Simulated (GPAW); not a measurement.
# The Ag L₃ absorption edge of TiAg beside the emission into the same level

TiAg, tetragonal, space group P4/mmm (No. 123); a = 2.902 Å and c = 4.077 Å. The nearest neighbours of the Ag atom in question are eight Ti at 2.89 Å and four Ag at 2.90 Å. GPAW gave the spectrum, with PBE and dipole transitions into the empty bands. The core level stays filled, so the final states are those of the ground state. The lines are broadened by a Gaussian of 2.4 eV full width that widens to 3.5 eV at 25 eV.

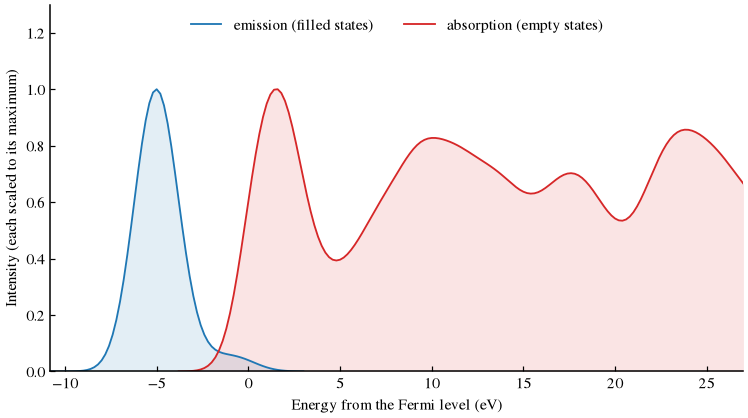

The emission is strongest 5.0 eV below the Fermi level, the absorption 1.5 eV above it. There is no gap on the mesh used, so the filled and empty parts meet. Both parts show the d and s character at the Ag atom: emission that of the filled bands, absorption that of the empty ones. Such bands belong to the neighbours as well. Only the L₃ part is shown: the L₂ edge isn't added. The missing core hole would change the absorption, in the first few eV most of all.

Unless a measurement is named, the values are calculated.

Run times and hardware (GPAW, PBE, TiAg, 2 atoms, cutoff 430 eV), all on 4 MPI ranks of Arm Neoverse N1, shared host:

| run | k-mesh | spectrum's k-mesh | empty bands | wall time |
| --- | --- | --- | --- | --- |
| SCF | 9×9×6 | – | – | 14 s |
| core-level spectrum | 12×12×8 | 9×9×6 | 29 | 45 s |
